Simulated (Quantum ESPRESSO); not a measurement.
# Monolayer MgAl2S4: surface electronic structure

Aim: the bands that angle-resolved photoemission would see on monolayer MgAl2S4, and the vacuum level.

Calculated with Quantum ESPRESSO 7.5; DFT, PBEsol, plane waves, ultrasoft GBRV pseudopotentials, scalar-relativistic.

**1. Set-up**

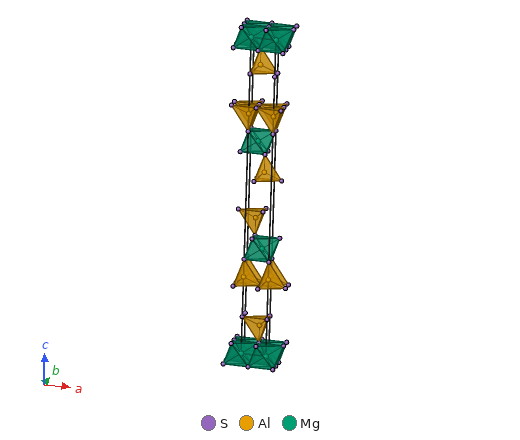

Start, viewed slightly off an axis; sulfur purple, aluminium orange, magnesium teal. This picture shows the conventional cell, with its axes. Bonds to atoms that aren't drawn are left out. Some periodic images of atoms are drawn too.

**2. The crystal that the slab is cut from**

The crystal itself, as given and without relaxation, is the reference for what the surface changes.

File scf.in:

```
&control
  calculation = 'scf'
  prefix = 'pes'
  outdir = './tmp'
  pseudo_dir = './pp'
  tprnfor = .true.
  tstress = .true.
/
&system
  ibrav = 0
  nat = 7
  ntyp = 3
  ecutwfc = 40.0
  ecutrho = 200.0
  occupations = 'smearing'
  nbnd = 24
  smearing = 'fd'
  degauss = 0.00147
/
&electrons
  conv_thr = 7e-09
  mixing_beta = 0.5
  electron_maxstep = 120
/
ATOMIC_SPECIES
S 32.0600 s_pbesol_v1.4.uspp.F.UPF
Al 26.9815 al_pbesol_v1.uspp.F.UPF
Mg 24.3050 mg_pbesol_v1.4.uspp.F.UPF
CELL_PARAMETERS angstrom
 1.857615930 1.072495057 12.961138614
 -1.857615930 1.072495057 12.961138614
 0.000000000 -2.144990114 12.961138614
ATOMIC_POSITIONS crystal
S 0.702187000 0.702187000 0.702187000
S 0.297813000 0.297813000 0.297813000
S 0.883776000 0.883776000 0.883776000
S 0.116224000 0.116224000 0.116224000
Al 0.758004000 0.758004000 0.758004000
Al 0.241996000 0.241996000 0.241996000
Mg 0.000000000 0.000000000 0.000000000
K_POINTS automatic
8 8 8 0 0 0
```

On the command line:

```console
$ OMP_NUM_THREADS=1 mpirun -n 8 pw.x -nk 8 -in scf.in > scf.out
```

What it wrote:

```text
Program PWSCF v.7.5 starts

     This program is part of the open-source Quantum ESPRESSO suite
     for quantum simulation of materials; please cite
         "P. Giannozzi et al., J. Phys.:Condens. Matter 21 395502 (2009);
         "P. Giannozzi et al., J. Phys.:Condens. Matter 29 465901 (2017);
         "P. Giannozzi et al., J. Chem. Phys. 152 154105 (2020);
          URL
     in publications or presentations arising from this work. More details at

     Parallel version (MPI & OpenMP), running on       8 processor cores
     Number of MPI processes:                 8
     Threads/MPI process:                     1

     MPI processes distributed on     1 nodes
     8676 MiB available memory on the printing compute node when the environment starts

     Current dimensions of program PWSCF are:
     Max number of different atomic species (ntypx) = 10
     Max number of k-points (npk) =  40000
     Max angular momentum in pseudopotentials (lmaxx) =  4
     Message from routine setup:
     using ibrav=0 with symmetry is DISCOURAGED, use correct ibrav instead

     K-points division:     npool     =       8
     Subspace diagonalization in iterative solution of the eigenvalue problem:
     a serial algorithm will be used

     G-vector sticks info
     --------------------
     sticks:   dense  smooth     PW     G-vecs:    dense   smooth      PW
     Sum        2729    2189    713                49887    35691    6573

     Using Slab Decomposition

     bravais-lattice index     =            0
     lattice parameter (alat)  =      24.8261  a.u.
     unit-cell volume          =    1045.5438 (a.u.)^3
     number of atoms/cell      =            7
     number of atomic types    =            3
     number of electrons       =        40.00
     number of Kohn-Sham states=           24
     kinetic-energy cutoff     =      40.0000  Ry
     charge density cutoff     =     200.0000  Ry
     scf convergence threshold =      7.0E-09
     mixing beta               =       0.5000
     number of iterations used =            8  plain     mixing
     Exchange-correlation= SLA  PW   PSX  PSC
                           (   1   4  10   8   0   0   0)

     celldm(1)=  24.826147  celldm(2)=   0.000000  celldm(3)=   0.000000
     celldm(4)=   0.000000  celldm(5)=   0.000000  celldm(6)=   0.000000

     crystal axes: (cart. coord. in units of alat)
               a(1) = (   0.141399   0.081637   0.986581 )
               a(2) = (  -0.141399   0.081637   0.986581 )
               a(3) = (   0.000000  -0.163273   0.986581 )

     reciprocal axes: (cart. coord. in units 2 pi/alat)
               b(1) = (  3.536100  2.041568  0.337867 )
               b(2) = ( -3.536100  2.041568  0.337867 )
               b(3) = (  0.000000 -4.083136  0.337867 )

     PseudoPot. # 1 for S  read from file:
     ./pp/s_pbesol_v1.4.uspp.F.UPF
     Pseudo is Ultrasoft + core correction, Zval =  6.0
     Generated by new atomic code, or converted to UPF format
     Using radial grid of  907 points,  6 beta functions with:
                l(1) =   0
                l(2) =   0
                l(3) =   1
                l(4) =   1
                l(5) =   2
                l(6) =   2
     Q(r) pseudized with  8 coefficients,  rinner =    1.300   1.300   1.300
                                                       1.300   1.300

     PseudoPot. # 2 for Al read from file:
     ./pp/al_pbesol_v1.uspp.F.UPF
     Pseudo is Ultrasoft + core correction, Zval =  3.0
     Generated by new atomic code, or converted to UPF format
     Using radial grid of  893 points,  3 beta functions with:
                l(1) =   0
                l(2) =   1
                l(3) =   2
     Q(r) pseudized with  8 coefficients,  rinner =    0.900   0.900   0.900
                                                       0.900   0.900

     PseudoPot. # 3 for Mg read from file:
     ./pp/mg_pbesol_v1.4.uspp.F.UPF
     Pseudo is Ultrasoft, Zval = 10.0
     Generated by new atomic code, or converted to UPF format
     Using radial grid of  821 points,  7 beta functions with:
                l(1) =   0
                l(2) =   0
                l(3) =   0
                l(4) =   1
                l(5) =   1
                l(6) =   2
                l(7) =   2
     Q(r) pseudized with  8 coefficients,  rinner =    1.200   1.200   1.200
                                                       1.200   1.200

     atomic species   valence    mass     pseudopotential
     S                 6.00    32.06000     S ( 1.00)
     Al                3.00    26.98150     Al( 1.00)
     Mg               10.00    24.30500     Mg( 1.00)

     12 Sym. Ops., with inversion, found

   Cartesian axes

     site n.     atom                  positions (alat units)
         1        S      tau(   1) = (   0.0000000   0.0000000   2.0782928  )
         2        S      tau(   2) = (   0.0000000   0.0000000   0.8814499  )
         3        S      tau(   3) = (  -0.0000000   0.0000000   2.6157496  )
         4        S      tau(   4) = (  -0.0000000  -0.0000000   0.3439931  )
         5        Al     tau(   5) = (  -0.0000000   0.0000000   2.2434968  )
         6        Al     tau(   6) = (  -0.0000000  -0.0000000   0.7162459  )
         7        Mg     tau(   7) = (   0.0000000   0.0000000   0.0000000  )

     number of k points=    65  Fermi-Dirac smearing, width (Ry)=  0.0015
                       cart. coord. in units 2pi/alat
        k(    1) = (   0.0000000   0.0000000   0.0000000), wk =   0.0039062
        k(    2) = (   0.0000000  -0.5103921   0.0422334), wk =   0.0234375
        k(    3) = (   0.0000000  -1.0207841   0.0844668), wk =   0.0234375
        k(    4) = (   0.0000000  -1.5311762   0.1267002), wk =   0.0234375
        k(    5) = (   0.0000000   2.0415682  -0.1689336), wk =   0.0117188
        k(    6) = (  -0.4420125  -0.2551960   0.0844668), wk =   0.0234375
        k(    7) = (  -0.4420125  -0.7655881   0.1267002), wk =   0.0468750
        k(    8) = (  -0.4420125  -1.2759802   0.1689336), wk =   0.0468750
        k(    9) = (  -0.4420125   2.2967643  -0.1267002), wk =   0.0468750
        k(   10) = (  -0.4420125   1.7863722  -0.0844668), wk =   0.0468750
        k(   11) = (  -0.4420125   1.2759802  -0.0422334), wk =   0.0468750
        k(   12) = (  -0.4420125   0.7655881   0.0000000), wk =   0.0234375
        k(   13) = (  -0.8840250  -0.5103921   0.1689336), wk =   0.0234375
        k(   14) = (  -0.8840250  -1.0207841   0.2111670), wk =   0.0468750
        k(   15) = (  -0.8840250   2.5519603  -0.0844668), wk =   0.0468750
[...]
-69.8197 -36.7889 -36.7884 -36.7669  -9.4723  -9.4142  -8.1159  -7.3857
[...]
k =-0.4420-0.7656 0.1267 (  4457 PWs)   bands (ev):

[...]
k =-0.4420-1.2760 0.1689 (  4479 PWs)   bands (ev):

[...]
k =-0.4420 2.2968-0.1267 (  4474 PWs)   bands (ev):

[...]
k =-0.4420 1.7864-0.0845 (  4483 PWs)   bands (ev):

[...]
k =-0.4420 1.2760-0.0422 (  4476 PWs)   bands (ev):

[...]
k =-0.4420 0.7656 0.0000 (  4455 PWs)   bands (ev):

[...]
k =-0.8840-0.5104 0.1689 (  4455 PWs)   bands (ev):

[...]
k =-0.8840-1.0208 0.2112 (  4471 PWs)   bands (ev):

[...]
k =-0.8840 2.5520-0.0845 (  4477 PWs)   bands (ev):

[...]
k =-0.8840 2.0416-0.0422 (  4489 PWs)   bands (ev):

[...]
k =-0.8840 1.5312 0.0000 (  4477 PWs)   bands (ev):

[...]
k =-1.3260-0.7656 0.2534 (  4474 PWs)   bands (ev):

[...]
k =-1.3260 2.8072-0.0422 (  4474 PWs)   bands (ev):

[...]
k =-1.3260 2.2968-0.0000 (  4487 PWs)   bands (ev):

[...]
k = 1.7680 1.0208-0.3379 (  4468 PWs)   bands (ev):

[...]
k = 0.0000 0.0000 0.1267 (  4441 PWs)   bands (ev):

[...]
k = 0.0000-0.5104 0.1689 (  4429 PWs)   bands (ev):

[...]
k = 0.0000-1.0208 0.2112 (  4461 PWs)   bands (ev):

[...]
k = 0.0000 2.5520-0.0845 (  4454 PWs)   bands (ev):

[...]
k = 0.0000 2.0416-0.0422 (  4468 PWs)   bands (ev):

[...]
k = 0.0000 1.5312 0.0000 (  4461 PWs)   bands (ev):

[...]
k = 0.0000 1.0208 0.0422 (  4451 PWs)   bands (ev):

[...]
k =-0.4420-0.2552 0.2112 (  4420 PWs)   bands (ev):

[...]
k =-0.4420-0.7656 0.2534 (  4451 PWs)   bands (ev):

[...]
k =-0.4420 2.8072-0.0422 (  4480 PWs)   bands (ev):

[...]
k =-0.4420 2.2968-0.0000 (  4476 PWs)   bands (ev):

[...]
k =-0.4420 1.7864 0.0422 (  4482 PWs)   bands (ev):

[...]
k =-0.4420 1.2760 0.0845 (  4475 PWs)   bands (ev):

[...]
k =-0.8840-0.5104 0.2956 (  4456 PWs)   bands (ev):

[...]
k =-0.8840 3.0624 0.0000 (  4473 PWs)   bands (ev):

[...]
k =-0.8840 2.5520 0.0422 (  4480 PWs)   bands (ev):

[...]
k =-0.8840 2.0416 0.0845 (  4487 PWs)   bands (ev):

[...]
k =-0.8840 1.5312 0.1267 (  4472 PWs)   bands (ev):

[...]
k = 2.2101 1.2760-0.2956 (  4468 PWs)   bands (ev):

[...]
k = 2.2101 0.7656-0.2534 (  4476 PWs)   bands (ev):

[...]
k = 2.2101 0.2552-0.2112 (  4490 PWs)   bands (ev):

[...]
k = 2.2101-0.2552-0.1689 (  4494 PWs)   bands (ev):

[...]
k = 1.7680 1.0208-0.2112 (  4482 PWs)   bands (ev):

[...]
k = 1.7680 0.5104-0.1689 (  4479 PWs)   bands (ev):

[...]
k = 1.3260 0.7656-0.1267 (  4471 PWs)   bands (ev):

[...]
k = 0.0000 0.0000 0.2534 (  4447 PWs)   bands (ev):

[...]
k = 0.0000-0.5104 0.2956 (  4436 PWs)   bands (ev):

[...]
k = 0.0000 3.0624 0.0000 (  4466 PWs)   bands (ev):

[...]
k = 0.0000 2.5520 0.0422 (  4458 PWs)   bands (ev):

[...]
k = 0.0000 2.0416 0.0845 (  4474 PWs)   bands (ev):

[...]
k =-0.4420-0.2552 0.3379 (  4429 PWs)   bands (ev):

[...]
k =-0.4420 3.3175 0.0422 (  4454 PWs)   bands (ev):

[...]
k =-0.4420 2.8072 0.0845 (  4471 PWs)   bands (ev):

[...]
k =-0.4420 2.2968 0.1267 (  4474 PWs)   bands (ev):

[...]
k = 2.6521 1.5312-0.2534 (  4450 PWs)   bands (ev):

[...]
k = 2.6521 1.0208-0.2112 (  4475 PWs)   bands (ev):

[...]
k = 2.6521 0.5104-0.1689 (  4486 PWs)   bands (ev):

[...]
k = 2.2101 1.2760-0.1689 (  4463 PWs)   bands (ev):

[...]
k = 0.0000 0.0000 0.3801 (  4445 PWs)   bands (ev):

[...]
k = 0.0000 3.5727 0.0845 (  4438 PWs)   bands (ev):

[...]
k = 0.0000 3.0624 0.1267 (  4464 PWs)   bands (ev):

[...]
k = 3.0941 1.7864-0.2112 (  4439 PWs)   bands (ev):

[...]
-1.2134  -0.3000   1.1140   1.1701   1.6449   1.7311   1.7541   2.5202
     3.2174   3.6407   3.7265   4.1599   6.9742   7.0944   8.4914   8.7151

          k = 3.0941 1.2760-0.1689 (  4464 PWs)   bands (ev):

   -69.8196 -36.7900 -36.7887 -36.7668  -9.2318  -9.2098  -7.9260  -7.2907
    -1.1506  -0.4486   0.4176   0.4738   1.2792   1.3044   1.5596   2.3695
     2.6970   2.9639   3.5612   3.8707   7.7295   7.8211   8.1544   8.2955

          k = 0.0000 0.0000-0.5068 (  4454 PWs)   bands (ev):

   -69.8197 -36.7882 -36.7882 -36.7671  -9.5752  -9.5540  -8.2118  -7.4501
    -1.2949  -0.3494   1.6938   1.9054   1.9054   1.9225   1.9225   2.4655
     3.8030   3.8030   4.2119   4.2119   6.3368   6.3974   8.8504   9.0058

     the Fermi energy is     5.5243 ev

!    total energy              =    -235.08841661 Ry
     estimated scf accuracy    <          2.5E-09 Ry
     smearing contrib. (-TS)   =      -0.00000000 Ry
     internal energy E=F+TS    =    -235.08841661 Ry

     The total energy is F=E-TS. E is the sum of the following terms:
     one-electron contribution =    -205.28668949 Ry
     hartree contribution      =     113.55713352 Ry
     xc contribution           =     -58.68065781 Ry
     ewald contribution        =     -84.67820283 Ry

     convergence has been achieved in  12 iterations

     Forces acting on atoms (cartesian axes, Ry/au):

     atom    1 type  1   force =    -0.00000000   -0.00000000   -0.00230308
     atom    2 type  1   force =     0.00000000    0.00000000    0.00230308
     atom    3 type  1   force =     0.00000000   -0.00000000    0.00322556
     atom    4 type  1   force =     0.00000000    0.00000000   -0.00322556
     atom    5 type  2   force =    -0.00000000    0.00000000   -0.00076300
     atom    6 type  2   force =    -0.00000000    0.00000000    0.00076300
     atom    7 type  3   force =     0.00000000    0.00000000    0.00000000

     Total force =     0.005708     Total SCF correction =     0.000066

     Computing stress (Cartesian axis) and pressure

          total   stress  (Ry/bohr**3)                   (kbar)     P=      -16.39
  -0.00012163   0.00000000  -0.00000000          -17.89        0.00       -0.00
  -0.00000000  -0.00012163   0.00000000           -0.00      -17.89        0.00
  -0.00000000   0.00000000  -0.00009094           -0.00        0.00      -13.38

     XML data file, charge density, pseudopotentials, collected wavefunctions

     Called by init_run:

     Called by electrons:

     Called by c_bands:

     Called by *egterg:

     Called by h_psi:
                                        0.00s GPU  (     541 calls)

     General routines

     Parallel routines

=------------------------------------------------------------------------------=
   JOB DONE.
=------------------------------------------------------------------------------=
```

Run time: 6.3 min. Hardware: 8 MPI ranks of Arm Neoverse N1, shared host; 50 min of CPU time.

Numbers from this step:

```
free energy       : -3198.5409 eV
Fermi energy      : 5.524 eV
pressure          : -1.639 GPa
gap on the k-mesh : 1.892 eV
```

At this level the gap is 1.89 eV on the k-mesh of the self-consistent run, which can miss the band edges.

(Continued in part 2 of 7.)

[Logs are printed without paths, hosts, clocks, repeated set-up lines and the standing remarks that a program may print on its own settings, such as how far it seeks lower states.]

[Hosts, paths, dates, database ids (printed as entryN), source tags and the programs' standing remarks are cut or masked in the printed files.]

[Maps of the electrostatic potential energy from the unnamed code leave out the sawtooth potential of an applied field or a dipole correction, so their vacuum need not be flat; work functions include it.]
